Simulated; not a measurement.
**Run report: TaN, field-gradient calculation**

TaN (P6₃mc, 4 atoms in the cell), computed with DFT, PBEsol, PAW with the program's default frozen-core files, scalar-relativistic, no spin polarisation.

The structure derives from an entry of the Crystallography Open Database. It belongs to a series of runs on one base structure; here: equal xx and yy strain of -1 %, PAW files. Figures and captions count atoms from 1; the log counts them from 0 in places.

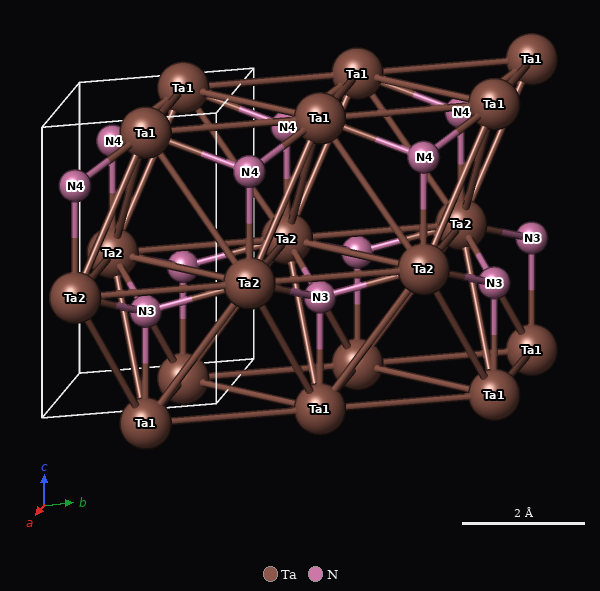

The structure (ball-and-stick view of the cell of the calculation, repeated 2 × 3 × 1, seen slightly off an axis; atoms are numbered from 1 in the order of the input). An atom can appear more than once, as a periodic image.

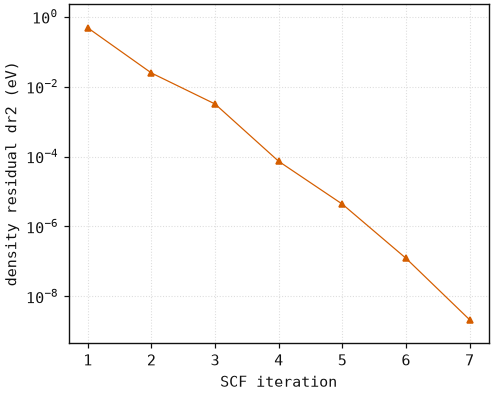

Convergence of the self-consistent field: density residual dr2 against the SCF iteration. The residual falls at every step.

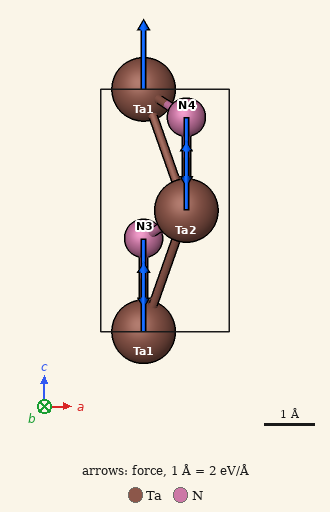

Forces on the atoms as blue arrows (ball-and-stick view of the cell of the calculation, along the b axis; atoms are numbered from 1 in the order of the input). The largest act on Ta1, Ta2 (2.89 eV/Å); N3, N4 (2.89 eV/Å). The geometry is not a stationary point of this energy.

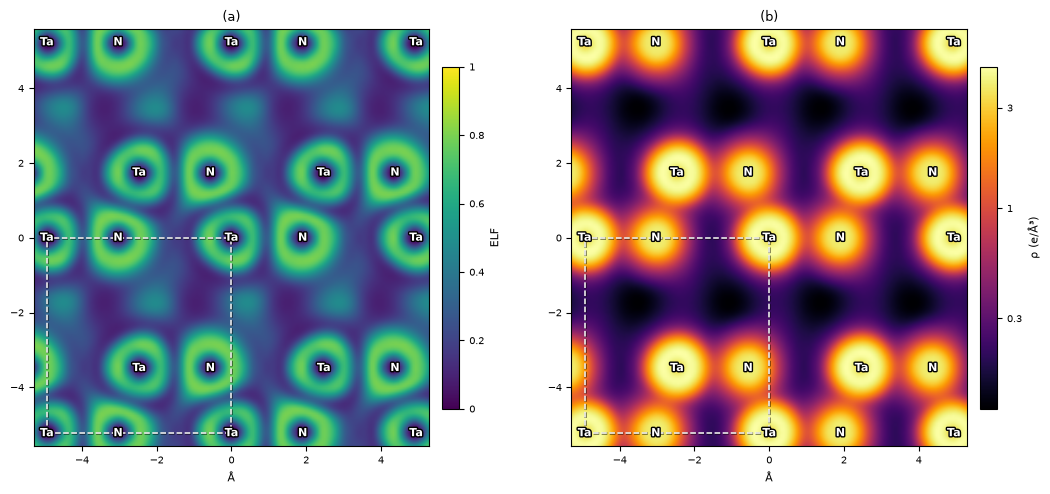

(a) ELF; (b) valence electron density on the (110) plane of the conventional cell. Ta–N (1.83 Å): the density is about 1.4 e/Å³ at the midpoint; the ELF peaks at about 0.80 in the valence shell of N, 0.6 Å from its nucleus, and drops to about 0.30 between the two atoms. Ta–Ta (3.02 Å): ρ is about 0.41 e/Å³ halfway; the ELF is about 0.45 at the midpoint. Ta–N (1.90 Å): ρ is about 1.2 e/Å³ halfway; the ELF peaks at about 0.80 in the valence shell of N, 0.6 Å from its nucleus, and drops to about 0.30 between the two atoms. Away from the nuclei the density in this plane falls to 0.11 e/Å³ at its lowest. The strong features right at Ta lie inside the PAW spheres (semicore, d or f shells) and say nothing about bonding. In a PAW calculation such maps are meaningful between the atoms, not at the nuclei.

The input that produced these results follows, with the program's output.

Input file
```yaml
crystal:
  lattice:
    - [3.0195010796, 0.0, 0.0]
    - [-1.5097505398, 2.6149646417, 0.0]
    - [0.0, 0.0, 4.94]
  atoms:
    - { symbol: Ta, position: [0.3333333333, 0.6666666667, 0.0] }
    - { symbol: Ta, position: [0.6666666667, 0.3333333333, 0.5] }
    - { symbol: "N", position: [0.3333333333, 0.6666666667, 0.385] }
    - { symbol: "N", position: [0.6666666667, 0.3333333333, 0.885] }
kpoints:
  mp_grid: { grid: [9, 9, 5] }
scf:
  occupations: { method: fermi_dirac, width: 0.01 }
hamiltonian:
  xc: pbesol
  pseudopotentials: { kind: paw }
output:
  forces: true
  stress: true
  eigenvalues: true
  efg: { contact_densities: true }
  write_density: true
  write_potential: true
  elf: true
  volumetric_format: npy
```

Launched with:
```bash
dft run input.yaml --threads 1 --pin off --max-ram 6144MiB --backend cpu --events-out ev --progress --plain --runs-dir out
```

The program's output
```
Ta: output.efg is read without spin–orbit coupling, which moves field gradients at and beside such atoms by some per cent and up to a factor of two; PAW files take it under magnetization.noncollinear and magnetization.spin_orbit
Engine: dft, aarch64-unknown-linux-gnu
Pseudopotentials: kind: paw
Pseudopotential: Ta, paw, valence charge 13, recommended cutoff 420 eV (normal), Ta.paw
Pseudopotential: N, paw, valence charge 5, recommended cutoff 420 eV (normal), N.paw
Functional definition: PBEsol
  exchange = pbesol_x
  correlation = pbesol_c
Crystal: 4 atoms, lattice volume = 39.006 Å³
Basis set: ecut = 420 eV, 761 PW (Γ), exchange–correlation on 48×48×72 points (8 copies of the dense FFT grid, shifted against one another)
Bands: 22, of which v1, the nominal top of the filled ones, is band 18 counted from 1 (17 counted from 0)
Symmetry: 12 space group operations
Space group: P63mc (ITA 186), of the structure as read, at distance tolerance 3.4e-5 Å
k-points: 36 of 405 (time reversal used)
Non-local potential: Ta, projectors of the file, l = 0: 3, l = 1: 2, l = 2: 2, l = 3: 1
Non-local potential: N, projectors of the file, l = 0: 2, l = 1: 2, l = 2: 1
PAW form: soft (Blöchl's): semilocal exchange-correlation on the pseudo side does not see the compensation charge
PAW frozen core: Ta, regenerated for the run's functional, and the local potential with it (the file was generated under x = pbe(κ = 0.804, μ = 0.2195149727645171), c = pbe(β = 0.06672455060314922))
PAW frozen core: N, regenerated for the run's functional, and the local potential with it (the file was generated under x = pbe(κ = 0.804, μ = 0.2195149727645171), c = pbe(β = 0.06672455060314922))
PAW one-centre angular grid: Ta, 590 points (default); XC on 64 Gauss nodes
PAW one-centre angular grid: N, 110 points (default); XC on 64 Gauss nodes
Initial density: superposition of atomic densities (neutral atoms: chi_scale 0, normalization atom), corrected by the library's trained network
Initial wavefunctions: pseudopotential atomic-orbital guess
Functional: x = pbesol(κ = 0.804, μ = 0.12345679012345678), c = pbesol(β = 0.046)
SCF iter   1: F=—  HF=-20368.069891 eV  |F-HF|=—  |Δ(HF+E_count)|=         —  Δρ=3.60e-2  dr2=4.79e-1  ethr=1.77e-3  ⟨swp⟩=5.9  Hψ=3795  notcnv=0
preconditioner: auto → Kerker (q_TF=auto, 2.692 Å⁻¹)  [metal: Δε(μ)=0.018 eV  Ē_g=10.227 eV  σ=0.010 eV  W_gap=0.40  n_scr=10 (ndim 8)  ℏωp=26.6 eV  f_vac=0.000  D(μ)=2.51/eV (n_scr^D=22)]
SCF iter   2: F=—  HF=-20367.944435 eV  |F-HF|=—  |Δ(HF+E_count)|=   1.25e-1  Δρ=8.48e-3  dr2=2.45e-2  ethr=1.33e-3  ⟨swp⟩=2.1  Hψ=1382  notcnv=0  defer=3
SCF iter   3: F=—  HF=-20367.938889 eV  |F-HF|=—  |Δ(HF+E_count)|=   5.55e-3  Δρ=3.52e-3  dr2=3.18e-3  ethr=6.79e-5  ⟨swp⟩=2.0  Hψ=1208  notcnv=0  defer=3
SCF iter   4: F=—  HF=-20367.938328 eV  |F-HF|=—  |Δ(HF+E_count)|=   5.60e-4  Δρ=5.03e-4  dr2=7.29e-5  ethr=8.84e-6  ⟨swp⟩=2.8  Hψ=1252  notcnv=0  defer=3
SCF iter   5: F=—  HF=-20367.938327 eV  |F-HF|=—  |Δ(HF+E_count)|=   1.74e-6  Δρ=1.33e-4  dr2=4.35e-6  ethr=2.02e-7  ⟨swp⟩=2.6  Hψ=1337  notcnv=0  defer=3
SCF iter   6: F=—  HF=-20367.938326 eV  |F-HF|=—  |Δ(HF+E_count)|=   9.08e-7  Δρ=2.32e-5  dr2=1.23e-7  ethr=1.21e-8  ⟨swp⟩=2.1  Hψ=1169  notcnv=0  defer=3
SCF iter   7: F=-20367.938326 eV  HF=-20367.938326 eV  |F-HF|=6.37e-10  |Δ(HF+E_count)|=  5.75e-10  Δρ=2.93e-6  dr2=2.15e-9  ethr=2.78e-10  ⟨swp⟩=8.7  Hψ=4951  notcnv=0
SCF 1 converged in 7 iterations: F = -20367.938326 eV  dr2 = 2.15e-9
  greatest PAW one-centre occupation: 1.000 electrons in one spin orbital (limit 2), on the Ta atom at site 1 (counted from 0), in its partial waves of l = 0
SCF converged after 7 iterations
Free energy (F): -20367.938326 eV
Harris-Foulkes:  -20367.938326 eV  (|F-HF|=6.37e-10)
Internal energy: -20367.937413 eV  (E = F + TS)
E sigma→0 (E₀):  -20367.937869 eV
Entropy (-TS):   -0.000913 eV (-0.228 meV/atom)
Fermi energy:    23.038952 eV
--- Per-component energies (eV) ---
  E_band       = -36.192500
  E_kinetic    = 1046.344852
  E_local      = -1323.860215  (includes V_loc(G=0)·N_el)
  E_nonlocal   = 141.163764
  E_hartree    = 479.287072
  E_xc         = -566.286444
  E_vxc        = -576.741921  (∫ρ·V_xc dr)
  E_paw        = -16800.669002  (= ΣΔE_a)
  E_vpaw       = -281.673691  (= ΣTr[D̂ρ^β])
  E_aug_tail   = 0.000559  (compensation charges beyond the density's cutoff)
  E_ewald      = -3344.401490
  E_core_change = 0.483491  (= ΣΔE_core)
  E_smearing   = -0.000913  (= −TS)
  E_closure    = -0.000000  (closes the sum)
  Σ components = -20367.938326   (vs F -20367.938326, Δ=0.00e0)
--- Forces (eV/Å), atoms counted from 1 ---
  atom   1  Ta    -0.00000000    -0.00000000     2.89058498
  atom   2  Ta     0.00000000     0.00000000     2.89058498
  atom   3  N      0.00000000    -0.00000000    -2.89057024
  atom   4  N      0.00000000     0.00000000    -2.89057024
  max |Σ_I F_I| component: 2.95e-5 eV/Å
--- Stress (GPa, compression-positive) ---
      152.409060       0.000000       0.000000
        0.000000     152.409060       0.000000
        0.000000      -0.000000     119.619724
  P = ⅓ Tr σ = 141.4793 GPa (1414.793 kbar)
--- PAW observables at the nuclei: V_zz in 10²¹ V/m², potentials from the cell's mean, atoms counted from 1 ---
  atom   1  Ta V_zz =   +14.240086   η = 0.0000   by run symmetry: allowed
            electrostatic potential = -14506.150848 V   contact ρ = 8144232.180136 e/Å³
  atom   2  Ta V_zz =   +14.240086   η = 0.0000   by run symmetry: allowed
            electrostatic potential = -14506.150848 V   contact ρ = 8144232.180136 e/Å³
  atom   3  N  V_zz =    +1.041754   η = 0.0000   by run symmetry: allowed
            electrostatic potential = -532.698454 V   contact ρ = 1405.107674 e/Å³
  atom   4  N  V_zz =    +1.041754   η = 0.0000   by run symmetry: allowed
            electrostatic potential = -532.698454 V   contact ρ = 1405.107674 e/Å³
--- Band table (eV; the first three rows and the last of 36) ---
  k-point 0: bands = ["-45.1951", "-45.0929", "-13.0523", "-11.8933", "-11.8933", "-11.6966", "-11.6966", "-11.6132", "3.7065", "5.3379", "14.0489", "14.0489", "14.3287", "15.0179", "15.0179", "15.3842", "22.2111", "22.2111", "22.7017", "25.2767", "25.7505", "25.7505"]
  k-point 1: bands = ["-45.1854", "-45.1027", "-12.9290", "-11.8748", "-11.8748", "-11.7678", "-11.7157", "-11.7157", "3.9538", "5.2835", "14.0827", "14.1102", "14.1102", "14.8732", "14.8889", "14.8889", "22.5852", "22.5852", "23.2380", "25.6534", "25.6548", "25.6548"]
  k-point 2: bands = ["-45.1600", "-45.1284", "-12.5943", "-12.1525", "-11.8260", "-11.8260", "-11.7653", "-11.7653", "4.5229", "5.0378", "13.7854", "14.0538", "14.2989", "14.2989", "14.5932", "14.5932", "23.5982", "23.5982", "24.3576", "24.8731", "24.8731", "25.3873"]
  k-point 35: bands = ["-45.0639", "-45.0639", "-13.0017", "-13.0017", "-12.5283", "-12.4094", "-11.9384", "-11.9384", "6.4651", "6.4651", "14.2537", "14.2537", "14.8151", "15.7287", "16.8473", "16.8473", "20.7166", "21.2081", "24.3690", "24.3690", "25.8808", "26.3523"]
```

File rho_z.tsv
```
# z_ang	rho[e/angstrom^3]
# format = dft-planar-average/11
# lattice	3.019501080	0.000000000	0.000000000
# lattice	-1.509750540	2.614964642	0.000000000
# lattice	0.000000000	0.000000000	4.940000000
# sites	4
# site	73	0.000000000	1.743309761	0.000000000
# site	73	1.509750540	0.871654881	2.470000000
# site	7	0.000000000	1.743309761	1.901900000
# site	7	1.509750540	0.871654881	4.371900000
0.000000	1.454054e0
0.137222	1.339101e0
0.274444	1.185232e0
0.411667	9.731496e-1
0.548889	7.284435e-1
0.686111	5.113729e-1
0.823333	3.700521e-1
0.960556	3.148202e-1
1.097778	3.261495e-1
1.235000	3.846163e-1
1.372222	4.898480e-1
1.509444	6.450313e-1
1.646667	8.471025e-1
1.783889	1.083067e0
1.921111	1.322594e0
2.058333	1.508253e0
2.195556	1.583005e0
2.332778	1.547069e0
2.470000	1.454054e0
2.607222	1.339101e0
2.744444	1.185232e0
2.881667	9.731496e-1
3.018889	7.284435e-1
3.156111	5.113729e-1
3.293333	3.700521e-1
3.430556	3.148202e-1
3.567778	3.261495e-1
3.705000	3.846163e-1
3.842222	4.898480e-1
3.979444	6.450313e-1
4.116667	8.471025e-1
4.253889	1.083067e0
4.391111	1.322594e0
4.528333	1.508253e0
4.665556	1.583005e0
4.802778	1.547069e0
```

File v_z.tsv
```
# z_ang	v_es[eV]	v_tot[eV]
# format = dft-planar-average/11
# xc	pbesol
# density_cutoff_ev	1680
# datasets	Ta=:simpson_from_first_knot:soft:shift=-1016877	N=:simpson_from_first_knot:soft:shift=-194789
# lattice	3.019501080	0.000000000	0.000000000
# lattice	-1.509750540	2.614964642	0.000000000
# lattice	0.000000000	0.000000000	4.940000000
# sites	4
# site	73	0.000000000	1.743309761	0.000000000
# site	73	1.509750540	0.871654881	2.470000000
# site	7	0.000000000	1.743309761	1.901900000
# site	7	1.509750540	0.871654881	4.371900000
0.000000	-1.703433e-2	-1.680842e1
0.137222	2.092588e0	-1.405654e1
0.274444	4.615286e0	-1.063708e1
0.411667	7.612150e0	-6.536470e0
0.548889	1.084166e1	-2.103605e0
0.686111	1.388439e1	2.065364e0
0.823333	1.649907e1	5.451134e0
0.960556	1.845269e1	7.624179e0
1.097778	1.947583e1	8.585852e0
1.235000	1.908422e1	7.854272e0
1.372222	1.701285e1	5.139352e0
1.509444	1.354711e1	8.365939e-1
1.646667	9.382343e0	-4.332074e0
1.783889	5.326604e0	-9.450657e0
1.921111	1.919823e0	-1.387057e1
2.058333	-4.848592e-1	-1.706588e1
2.195556	-1.613829e0	-1.865631e1
2.332778	-1.391772e0	-1.849547e1
2.470000	-1.703433e-2	-1.680842e1
2.607222	2.092588e0	-1.405654e1
2.744444	4.615286e0	-1.063708e1
2.881667	7.612150e0	-6.536470e0
3.018889	1.084166e1	-2.103605e0
3.156111	1.388439e1	2.065364e0
3.293333	1.649907e1	5.451134e0
3.430556	1.845269e1	7.624179e0
3.567778	1.947583e1	8.585852e0
3.705000	1.908422e1	7.854272e0
3.842222	1.701285e1	5.139352e0
3.979444	1.354711e1	8.365939e-1
4.116667	9.382343e0	-4.332074e0
4.253889	5.326604e0	-9.450657e0
4.391111	1.919823e0	-1.387057e1
4.528333	-4.848592e-1	-1.706588e1
4.665556	-1.613829e0	-1.865631e1
4.802778	-1.391772e0	-1.849547e1
```

Key numbers

```tsv
quantity	value
outcome	converged
space group (tolerance 0.01 Å)	P6₃mc (186)
electrons treated	36
free energy	−20367.9383 eV
Fermi energy	23.039 eV
pressure	141.48 GPa
field gradient V_zz (10²¹ V/m²)	Ta 14.24, Ta 14.24, N 1.04, N 1.04
largest force (length of the vector)	2.891 eV/Å
hardware	1 thread of Arm Neoverse V2, 24 GiB of memory available, shared host
wall time	5.7 s
peak memory	0.38 GiB
```

Notes

The program warns: the field gradients leave out spin–orbit coupling. Spin–orbit coupling is left out, which matters for Ta. The cell is under a pressure of 141 GPa at this level, so it is not at its equilibrium volume.
